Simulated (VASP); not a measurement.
# VSe2 with PBEsol + U: from relaxation to properties, part 5 of 15

What structure does VSe2 take at this level, and what are its properties? The start is a computed cell from the Materials Project.

VASP 6.6.1, plane waves and PAW; the level of theory is named at each step.

So far, largest spin moment in the PAW sphere (μB): step 2 (magnetic order: ferromagnetic) 1.42; step 3 (magnetic order: antiferromagnetic, q = (0, 0, 1/2)) 1.42; step 4 (magnetic order: antiferromagnetic, q = (1/2, 1/2, 1/2)) 1.42; step 5 (magnetic order: antiferromagnetic, q = (1/2, 1/2, 0)) 1.43.

## 7. Full relaxation (PBEsol + U)

This step: PBEsol, DFT+U (V d 5 eV), spin-polarised from an antiferromagnetic start; plane waves and PAW (V_sv, Se) (VASP 6.6.1).

The start need not lie at this functional's minimum. ISIF = 3 frees volume, shape and positions, and EDIFFG sets the threshold on forces and stress at which the search stops.

Input file INCAR:

```
SYSTEM = VSe2
PREC = Accurate
ENCUT = 400
EDIFF = 1E-06
NELM = 100
ISMEAR = 0
SIGMA = 0.05
LREAL = .FALSE.
ALGO = Normal
GGA = PS
NBANDS = 34
ISPIN = 2
MAGMOM = 1.42 -1.42 0.06 -0.06 -0.06 0.06
LDAU = .TRUE.
LDAUTYPE = 2
LDAUL = 2 -1
LDAUU = 5 0
LDAUJ = 0 0
LDAUPRINT = 1
LASPH = .TRUE.
LMAXMIX = 4
LORBIT = 11
LWAVE = .FALSE.
LCHARG = .FALSE.
KPAR = 8
IBRION = 2
NSW = 60
ISIF = 3
EDIFFG = -0.01
```

Input file POSCAR:

```
VSe2
1.0
    6.8526184432      0.0000000000      0.0000000000
    1.7131546108      2.9672708271      0.0000000000
    3.4263092216      0.0000000000      6.3497077700
V Se
2 4
Direct
    0.0000000000      0.0000000000      0.0000000000
    0.5000000000      0.0000000000      0.0000000000
    0.7873021400      0.3333333300      0.7587290600
    0.2873021400      0.3333333300      0.7587290600
    0.7126978600      0.6666666700      0.2412709400
    0.2126978600      0.6666666700      0.2412709400
```

Input file KPOINTS:

```
Automatic mesh
0
Gamma
9 9 9
0 0 0
```

PAW data sets: V_sv and Se (PBE family, release 64).

Run with:

```console
> mpirun -np 8 vasp_std
```

The program printed:

```text
[... set-up lines as in an earlier step ...]
 entering main loop
       N       E                     dE             d eps       ncg     rms          rms(c)
DAV:   1     0.429507184669E+03    0.42951E+03   -0.21967E+04 32264   0.115E+03
DAV:   2    -0.757583609782E+00   -0.43026E+03   -0.41154E+03 31746   0.348E+02
DAV:   3    -0.358747304105E+02   -0.35117E+02   -0.34065E+02 35166   0.902E+01
DAV:   4    -0.367670982939E+02   -0.89237E+00   -0.88839E+00 33926   0.134E+01
DAV:   5    -0.367772665928E+02   -0.10168E-01   -0.10163E-01 33052   0.162E+00    0.289E+01
DAV:   6    -0.399261546747E+02   -0.31489E+01   -0.64598E+01 33592   0.640E+01    0.376E+01
DAV:   7    -0.301491348767E+02    0.97770E+01   -0.75315E+01 32850   0.687E+01    0.123E+01
DAV:   8    -0.293482973226E+02    0.80084E+00   -0.77967E+00 29514   0.139E+01    0.552E+00
DAV:   9    -0.296217439018E+02   -0.27345E+00   -0.26392E+00 29984   0.626E+00    0.329E+00
DAV:  10    -0.298462040937E+02   -0.22446E+00   -0.41673E-01 30752   0.368E+00    0.222E+00
DAV:  11    -0.299795359686E+02   -0.13333E+00   -0.12454E-01 30230   0.267E+00    0.984E-01
DAV:  12    -0.300181628303E+02   -0.38627E-01   -0.32031E-02 31180   0.113E+00    0.650E-01
DAV:  13    -0.300353462161E+02   -0.17183E-01   -0.15127E-02 29586   0.913E-01    0.388E-01
DAV:  14    -0.300423758250E+02   -0.70296E-02   -0.14072E-02 28914   0.687E-01    0.286E-01
DAV:  15    -0.300438727070E+02   -0.14969E-02   -0.19124E-03 31382   0.344E-01    0.128E-01
DAV:  16    -0.300450886076E+02   -0.12159E-02   -0.26987E-03 31898   0.359E-01    0.128E-01
DAV:  17    -0.300456889554E+02   -0.60035E-03   -0.65903E-04 29034   0.196E-01    0.102E-01
DAV:  18    -0.300459267793E+02   -0.23782E-03   -0.23349E-04 29624   0.859E-02    0.929E-02
DAV:  19    -0.300468122969E+02   -0.88552E-03   -0.26893E-03 32084   0.328E-01    0.718E-02
DAV:  20    -0.300477644245E+02   -0.95213E-03   -0.61625E-03 29120   0.459E-01    0.644E-02
DAV:  21    -0.300482985545E+02   -0.53413E-03   -0.26343E-03 29024   0.289E-01    0.524E-02
DAV:  22    -0.300486257673E+02   -0.32721E-03   -0.19239E-03 30784   0.262E-01    0.388E-02
DAV:  23    -0.300487542123E+02   -0.12844E-03   -0.59462E-04 29008   0.135E-01    0.290E-02
DAV:  24    -0.300488206334E+02   -0.66421E-04   -0.32168E-04 29948   0.111E-01    0.190E-02
DAV:  25    -0.300488551504E+02   -0.34517E-04   -0.27536E-04 29020   0.103E-01    0.921E-03
DAV:  26    -0.300488650205E+02   -0.98701E-05   -0.64146E-05 29988   0.456E-02    0.556E-03
DAV:  27    -0.300488680216E+02   -0.30011E-05   -0.19557E-05 29412   0.280E-02    0.325E-03
DAV:  28    -0.300488687565E+02   -0.73494E-06   -0.45779E-06 23612   0.134E-02
   1 F= -.30048869E+02 E0= -.30048267E+02  d E =-.300489E+02  mag=    -0.0000
 curvature:   0.00 expect dE= 0.000E+00 dE for cont linesearch  0.000E+00
 trial: gam= 0.00000 g(F)=  0.229E-01 g(S)=  0.727E-01 ort = 0.000E+00 (trialstep = 0.100E+01)
 search vector abs. value=  0.956E-01
 bond charge predicted
       N       E                     dE             d eps       ncg     rms          rms(c)
DAV:   1    -0.311723833634E+02   -0.11235E+01   -0.18756E+01 28092   0.396E+01    0.114E+01
DAV:   2    -0.320866180285E+02   -0.91423E+00   -0.14718E+01 32072   0.395E+01    0.124E+01
DAV:   3    -0.301476067376E+02    0.19390E+01   -0.31371E+00 30856   0.172E+01    0.229E+00
DAV:   4    -0.301022139079E+02    0.45393E-01   -0.99900E-01 32584   0.575E+00    0.225E+00
DAV:   5    -0.300564720366E+02    0.45742E-01   -0.24032E-01 31584   0.416E+00    0.490E-01
DAV:   6    -0.300573418846E+02   -0.86985E-03   -0.92423E-03 29984   0.545E-01    0.279E-01
DAV:   7    -0.300573758461E+02   -0.33961E-04   -0.26942E-03 31180   0.410E-01    0.137E-01
DAV:   8    -0.300576541853E+02   -0.27834E-03   -0.65490E-04 32584   0.161E-01    0.814E-02
DAV:   9    -0.300578676997E+02   -0.21351E-03   -0.31978E-04 29140   0.112E-01    0.638E-02
DAV:  10    -0.300580546003E+02   -0.18690E-03   -0.26015E-04 29116   0.101E-01    0.552E-02
DAV:  11    -0.300581740016E+02   -0.11940E-03   -0.17911E-04 30000   0.991E-02    0.400E-02
DAV:  12    -0.300585125516E+02   -0.33855E-03   -0.24636E-03 31760   0.339E-01    0.360E-02
DAV:  13    -0.300586463467E+02   -0.13380E-03   -0.58287E-04 32268   0.142E-01    0.290E-02
DAV:  14    -0.300586966718E+02   -0.50325E-04   -0.13974E-04 29488   0.730E-02    0.227E-02
DAV:  15    -0.300587326254E+02   -0.35954E-04   -0.43193E-04 29496   0.133E-01    0.137E-02
DAV:  16    -0.300587462316E+02   -0.13606E-04   -0.21419E-04 31984   0.879E-02    0.907E-03
DAV:  17    -0.300587531485E+02   -0.69169E-05   -0.75445E-06 28548   0.180E-02    0.429E-03
DAV:  18    -0.300587536376E+02   -0.48918E-06   -0.20982E-06 15000   0.103E-02
   2 F= -.30058754E+02 E0= -.30058070E+02  d E =-.988488E-02  mag=     0.0000
[... from here on, the cycles between the ionic steps are left out ...]
   3 F= -.30074796E+02 E0= -.30074065E+02  d E =-.259271E-01  mag=    -0.0000
   4 F= -.30078019E+02 E0= -.30077372E+02  d E =-.322294E-02  mag=     0.0000
   5 F= -.30078829E+02 E0= -.30078288E+02  d E =-.403319E-02  mag=     0.0000
   6 F= -.30080950E+02 E0= -.30080488E+02  d E =-.212076E-02  mag=    -0.0000
   7 F= -.30081259E+02 E0= -.30080826E+02  d E =-.243000E-02  mag=    -0.0000
   8 F= -.30082049E+02 E0= -.30081604E+02  d E =-.790017E-03  mag=     0.0000
   9 F= -.30082813E+02 E0= -.30082338E+02  d E =-.155371E-02  mag=    -0.0000
  10 F= -.30082912E+02 E0= -.30082344E+02  d E =-.165316E-02  mag=     0.0000
  11 F= -.30083096E+02 E0= -.30082573E+02  d E =-.183703E-02  mag=    -0.0000
  12 F= -.30083397E+02 E0= -.30082866E+02  d E =-.301035E-03  mag=     0.0000
  13 F= -.30084190E+02 E0= -.30083632E+02  d E =-.109413E-02  mag=    -0.0000
  14 F= -.30085278E+02 E0= -.30084654E+02  d E =-.218227E-02  mag=     0.0000
  15 F= -.30085583E+02 E0= -.30084831E+02  d E =-.248682E-02  mag=    -0.0000
  16 F= -.30085741E+02 E0= -.30085025E+02  d E =-.264486E-02  mag=     0.0000
  17 F= -.30086284E+02 E0= -.30085570E+02  d E =-.543130E-03  mag=    -0.0000
  18 F= -.30086747E+02 E0= -.30086025E+02  d E =-.100642E-02  mag=    -0.0000
  19 F= -.30087223E+02 E0= -.30086514E+02  d E =-.475390E-03  mag=    -0.0000
  20 F= -.30087463E+02 E0= -.30086772E+02  d E =-.716139E-03  mag=     0.0000
  21 F= -.30087466E+02 E0= -.30086775E+02  d E =-.718654E-03  mag=    -0.0000
  22 F= -.30087467E+02 E0= -.30086775E+02  d E =-.719282E-03  mag=    -0.0000
 curvature:  -1.96 expect dE=-0.109E-03 dE for cont linesearch -0.115E-06
 ZBRENT: accuracy reached
 trial: gam= 0.00608 g(F)=  0.270E-04 g(S)=  0.283E-04 ort =-0.144E-04 (trialstep = 0.785E+00)
 search vector abs. value=  0.553E-04
 bond charge predicted
       N       E                     dE             d eps       ncg     rms          rms(c)
DAV:   1    -0.300875698751E+02   -0.10338E-03   -0.27404E-03 27880   0.459E-01    0.733E-02
DAV:   2    -0.300875519233E+02    0.17952E-04   -0.40014E-04 29976   0.201E-01    0.611E-02
DAV:   3    -0.300875102997E+02    0.41624E-04   -0.11450E-04 30320   0.104E-01    0.207E-02
DAV:   4    -0.300875043056E+02    0.59941E-05   -0.31549E-05 28948   0.366E-02    0.747E-03
DAV:   5    -0.300875045283E+02   -0.22269E-06   -0.26376E-06 20592   0.962E-03
  23 F= -.30087505E+02 E0= -.30086813E+02  d E =-.379369E-04  mag=     0.0000
 trial-energy change:   -0.000038  1 .order   -0.000037   -0.000043   -0.000030
 step:   2.5375(harm=  2.5375)  dis= 0.00101  next Energy=   -30.087537 (dE=-0.701E-04)
 reached required accuracy - stopping structural energy minimisation
```

Wall time 27 min (8 MPI ranks of Intel Xeon 6975P-C (Granite Rapids), shared host); peak memory 7.4 GiB.

From OUTCAR (step 7):

```text
   k-points           NKPTS =    205   k-points in BZ     NKDIM =    205   number of bands    NBANDS=     34

   NELECT =      50.0000    total number of electrons

atom =   1  type =  1  l = 2

 onsite density matrix

spin component  1

  0.3594 -0.0702  0.1937 -0.0048 -0.0762
 -0.0702  0.3699 -0.0650 -0.0353 -0.0859
  0.1937 -0.0650  0.7438  0.1125 -0.1118
 -0.0048 -0.0353  0.1125  0.4107 -0.0702
 -0.0762 -0.0859 -0.1118 -0.0702  0.2714

spin component  2

  0.1285 -0.0002 -0.0122 -0.0957 -0.0014
 -0.0002  0.2187 -0.0020  0.0172 -0.0959
 -0.0122 -0.0020  0.0455  0.0034  0.0070
 -0.0957  0.0172  0.0034  0.1987 -0.0002
 -0.0014 -0.0959  0.0070 -0.0002  0.1269

 occupancies and eigenvectors

  o =  0.0405  v =  0.0000  0.0000  0.0000  0.0000  0.0000 -0.3289  0.1105 -0.8983 -0.1913  0.1899      0.0000  0.0000  0.0000  0.0000  0.0000  0.0000  0.0000  0.0000  0.0000  0.0000
  o =  0.0634  v =  0.0000  0.0000  0.0000  0.0000  0.0000  0.6142 -0.2770 -0.4361  0.4797 -0.3546      0.0000  0.0000  0.0000  0.0000  0.0000  0.0000  0.0000  0.0000  0.0000  0.0000
  o =  0.0685  v =  0.0000  0.0000  0.0000  0.0000  0.0000  0.4287  0.4456 -0.0000  0.2572  0.7426      0.0000  0.0000  0.0000  0.0000  0.0000  0.0000  0.0000  0.0000  0.0000  0.0000
  o =  0.1481  v = -0.4235 -0.4603 -0.0000 -0.2658 -0.7336  0.0000  0.0000  0.0000  0.0000  0.0000      0.0000  0.0000  0.0000  0.0000  0.0000  0.0000  0.0000  0.0000  0.0000  0.0000
  o =  0.2597  v =  0.0000  0.0000  0.0000  0.0000  0.0000  0.5144  0.4014 -0.0536 -0.6952 -0.2970      0.0000  0.0000  0.0000  0.0000  0.0000  0.0000  0.0000  0.0000  0.0000  0.0000
  o =  0.2863  v =  0.0000  0.0000  0.0000  0.0000  0.0000 -0.2572  0.7426  0.0000  0.4287 -0.4456      0.0000  0.0000  0.0000  0.0000  0.0000  0.0000  0.0000  0.0000  0.0000  0.0000
  o =  0.2868  v =  0.7359 -0.1105 -0.4786  0.1914 -0.4249  0.0000  0.0000  0.0000  0.0000  0.0000      0.0000  0.0000  0.0000  0.0000  0.0000  0.0000  0.0000  0.0000  0.0000  0.0000
  o =  0.3989  v = -0.2802 -0.4677 -0.1426  0.8101  0.1618  0.0000  0.0000  0.0000  0.0000  0.0000      0.0000  0.0000  0.0000  0.0000  0.0000  0.0000  0.0000  0.0000  0.0000  0.0000
  o =  0.4289  v =  0.2658 -0.7336  0.0000 -0.4235  0.4603  0.0000  0.0000  0.0000  0.0000  0.0000      0.0000  0.0000  0.0000  0.0000  0.0000  0.0000  0.0000  0.0000  0.0000  0.0000
  o =  0.8926  v = -0.3604  0.1380 -0.8664 -0.2391  0.2081  0.0000  0.0000  0.0000  0.0000  0.0000      0.0000  0.0000  0.0000  0.0000  0.0000  0.0000  0.0000  0.0000  0.0000  0.0000

atom =   2  type =  1  l = 2

 onsite density matrix

spin component  1

spin component  2

 occupancies and eigenvectors

  o =  0.0405  v = -0.3289  0.1105 -0.8983 -0.1913  0.1899  0.0000  0.0000  0.0000  0.0000  0.0000      0.0000  0.0000  0.0000  0.0000  0.0000  0.0000  0.0000  0.0000  0.0000  0.0000
  o =  0.0634  v =  0.6142 -0.2770 -0.4361  0.4797 -0.3546  0.0000  0.0000  0.0000  0.0000  0.0000      0.0000  0.0000  0.0000  0.0000  0.0000  0.0000  0.0000  0.0000  0.0000  0.0000
  o =  0.0685  v =  0.4287  0.4456 -0.0000  0.2572  0.7426  0.0000  0.0000  0.0000  0.0000  0.0000      0.0000  0.0000  0.0000  0.0000  0.0000  0.0000  0.0000  0.0000  0.0000  0.0000
  o =  0.1481  v =  0.0000  0.0000  0.0000  0.0000  0.0000 -0.4235 -0.4603 -0.0000 -0.2658 -0.7336      0.0000  0.0000  0.0000  0.0000  0.0000  0.0000  0.0000  0.0000  0.0000  0.0000
  o =  0.2597  v =  0.5144  0.4014 -0.0536 -0.6952 -0.2970  0.0000  0.0000  0.0000  0.0000  0.0000      0.0000  0.0000  0.0000  0.0000  0.0000  0.0000  0.0000  0.0000  0.0000  0.0000
  o =  0.2863  v = -0.2572  0.7426  0.0000  0.4287 -0.4456  0.0000  0.0000  0.0000  0.0000  0.0000      0.0000  0.0000  0.0000  0.0000  0.0000  0.0000  0.0000  0.0000  0.0000  0.0000
  o =  0.2868  v =  0.0000  0.0000  0.0000  0.0000  0.0000  0.7359 -0.1105 -0.4786  0.1914 -0.4249      0.0000  0.0000  0.0000  0.0000  0.0000  0.0000  0.0000  0.0000  0.0000  0.0000
  o =  0.3989  v =  0.0000  0.0000  0.0000  0.0000  0.0000 -0.2802 -0.4677 -0.1426  0.8101  0.1618      0.0000  0.0000  0.0000  0.0000  0.0000  0.0000  0.0000  0.0000  0.0000  0.0000
  o =  0.4289  v =  0.0000  0.0000  0.0000  0.0000  0.0000  0.2658 -0.7336  0.0000 -0.4235  0.4603      0.0000  0.0000  0.0000  0.0000  0.0000  0.0000  0.0000  0.0000  0.0000  0.0000
  o =  0.8926  v =  0.0000  0.0000  0.0000  0.0000  0.0000 -0.3604  0.1380 -0.8664 -0.2391  0.2081      0.0000  0.0000  0.0000  0.0000  0.0000  0.0000  0.0000  0.0000  0.0000  0.0000

 E-fermi :   4.6031

 spin component 1
 k-point     1 :       0.0000    0.0000    0.0000
  band No.  band energies     occupation
    ...
     20       2.9514      1.00000
     21       3.1862      1.00000
     22       3.8357      1.00000
     23       3.9751      1.00000
     24       4.5464      0.94558
     25       5.1988      0.00000
     26       5.2582      0.00000
     27       5.4369      0.00000
     28       5.9420      0.00000
     29       6.3068      0.00000
    ...

 k-point     2 :       0.1111    0.0000    0.0000
  band No.  band energies     occupation
    ...
     20       2.8205      1.00000
     21       3.0775      1.00000
     22       3.8170      1.00000
     23       4.0074      1.00000
     24       4.4986      0.99845
     25       4.9769      0.00000
     26       5.0025      0.00000
     27       5.5762      0.00000
     28       5.9874      0.00000
     29       6.3819      0.00000
    ...

  Total        0.0130137     -0.0109977     -0.0455483     -0.0207945     -0.0017615      0.0035509
  in kB        0.1632701     -0.1379779     -0.5714503     -0.2608884     -0.0220997      0.0445502
  external PRESSURE =      -0.1820527 kB  Pullay stress =       0.0000000 kB

 POSITION                                       TOTAL-FORCE (eV/Angst)
 -----------------------------------------------------------------------------------
      0.00000      0.00000      0.00000         0.000000      0.000000      0.000000
      3.47563     -0.03507      0.01747         0.000000      0.000000      0.000000
      8.71833      0.88124      4.66834         0.006403     -0.003697      0.006245
      5.24270      0.91631      4.65087         0.006403     -0.003697      0.006245
      6.92301      1.91777      1.57780        -0.006403      0.003697     -0.006245
      3.44738      1.95284      1.56033        -0.006403      0.003697     -0.006245
 -----------------------------------------------------------------------------------
    total drift:                                0.000000     -0.000000      0.000000

  FREE ENERGIE OF THE ION-ELECTRON SYSTEM (eV)
  ---------------------------------------------------
  free  energy   TOTEN  =       -30.0875045283 eV

  energy  without entropy=      -30.0861220212  energy(sigma->0) =      -30.08681327

 reached required accuracy - stopping structural energy minimisation

 magnetization (x)
# of ion       s       p       d       tot
------------------------------------------
    1        0.014   0.012   1.431   1.457
    2       -0.014  -0.012  -1.431  -1.457
    3        0.002   0.068  -0.002   0.068
    4       -0.002  -0.068   0.002  -0.068
    5       -0.002  -0.068   0.002  -0.068
    6        0.002   0.068  -0.002   0.068
--------------------------------------------------
tot          0.000   0.000   0.000   0.000

[... 5 parts as in an earlier step ...]

[... 11 further parts left out ...]
```

The magnetic order comes from the search above, where another run lay slightly lower; longer or canted patterns were not tried. The cell is doubled for it, so bands and modes from the zone boundary of the chemical cell fold onto Γ and the labels are those of the larger cell. The bonds form layers, held to each other by dispersion, which PBEsol lacks, so the spacing between them is unreliable. The run keeps the 4 symmetry operations of its start, so it cannot find a distortion of lower symmetry.

The steps of the relaxation (22 of 23):

```csv
step,energy less that of the first step (eV),largest force (eV/Å),pressure (GPa),volume (Å³)
1,0.0000,0.3445,1.94,129.11
2,-0.0099,0.2272,-1.82,134.03
3,-0.0259,0.0192,-0.24,131.82
4,-0.0292,0.0530,-0.09,131.50
5,-0.0300,0.0831,0.05,131.23
6,-0.0321,0.0446,-0.04,131.10
7,-0.0324,0.0263,-0.09,131.03
8,-0.0332,0.0374,-0.02,130.78
9,-0.0339,0.0568,0.08,130.39
10,-0.0340,0.0982,0.28,129.62
11,-0.0342,0.0800,0.19,129.96
13,-0.0353,0.0631,0.09,129.79
14,-0.0364,0.0393,-0.05,129.55
15,-0.0367,0.0181,-0.33,129.04
16,-0.0369,0.0141,-0.23,129.22
17,-0.0374,0.0241,-0.14,128.88
18,-0.0379,0.0457,0.07,128.15
19,-0.0384,0.0275,0.04,127.95
20,-0.0386,0.0121,0.01,127.68
21,-0.0386,0.0120,0.02,127.66
22,-0.0386,0.0118,0.02,127.67
23,-0.0386,0.0097,-0.02,127.70
```

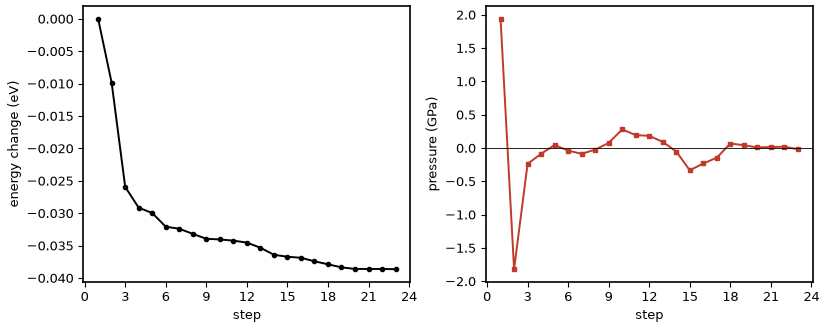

Energy and pressure along the relaxation.

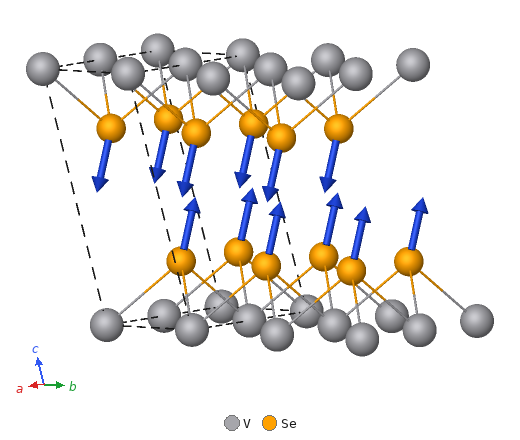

Displacements in the relaxation, exaggerated, measured against the changing cell; the longest in the cell stands for 0.06 Å. Bonds to atoms that aren't drawn are left out. 1×3×1 cells are drawn. Some periodic images of atoms are drawn too.

```csv
cell as run,before,after,change
a (Å),6.853,6.952,+1.4 %
b (Å),3.426,3.415,-0.3 %
c (Å),7.215,7.118,-1.3 %
α (°),76.26,76.12,-0.2 %
β (°),61.65,60.19,-2.4 %
γ (°),60.00,60.58,+1.0 %
volume (Å³/atom),21.52,21.28,-1.1 %
```

The atoms that moved most (Å, as changes of fractional coordinates times the final cell):

```csv
atom,dx,dy,dz,length
Se4,0.016,-0.009,-0.059,0.061
Se3,0.016,-0.009,-0.059,0.061
Se6,-0.016,0.009,0.059,0.061
Se5,-0.016,0.009,0.059,0.061
```

The relaxed structure:

```xyz
6
Lattice="6.9513 -0.0701 0.0349 1.7074 2.9574 0.0000 3.5070 -0.0532 6.1937" Properties=species:S:1:pos:R:3 pbc="T T T"
V     0.0000    0.0000    0.0000
V     3.4756   -0.0351    0.0175
Se    8.7183    0.8812    4.6683
Se    5.2427    0.9163    4.6509
Se    6.9230    1.9178    1.5778
Se    3.4474    1.9528    1.5603
```

This step gave:

* irreducible k-points: 205
* free energy (TOTEN): -30.09 eV
* energy at zero smearing: -30.09 eV
* Fermi energy: 4.603 eV
* pressure: -0.01821 GPa
* SCF cycles over all ionic steps: 268

Spin moment in the PAW sphere by atom:

```csv
atom,spin moment in the PAW sphere (μB)
V1,1.46
V2,-1.46
Se3,0.07
Se4,-0.07
Se5,-0.07
Se6,0.07
```

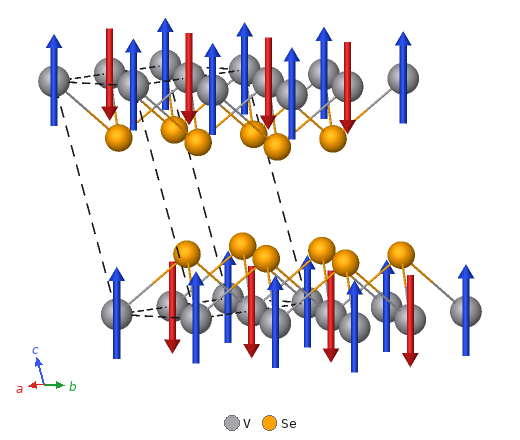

Spin moment in the PAW sphere as arrows, the longest 1.46 μB. Up and down stand for the sign. Arrows give size and sign along the axis of quantisation, drawn up and down the page. The two directions have two colours. Bonds to atoms that aren't drawn are left out. 1×3×1 cells are drawn. Some periodic images of atoms are drawn too.

It ends with a largest force of 0.010 eV/Å and a pressure of -0.02 GPa.

(Part 5 of 15 ends here.)

[Lines on the potential files, build, host, timing and source positions are cut from VASP's logs without a mark.]

[Logs are printed without paths, hosts, clocks, repeated set-up lines and the standing remarks that a program may print on its own settings, such as how far it seeks lower states.]

[Hosts, paths, dates, database ids (printed as entryN), source tags and the programs' standing remarks are cut or masked in the printed files.]

[A measured line is paired with the nearest computed mode of its activity, which favours agreement.]

[In band tables of VASP the shares of atoms and orbitals are scaled to a sum of 1 inside the atoms' spheres.]
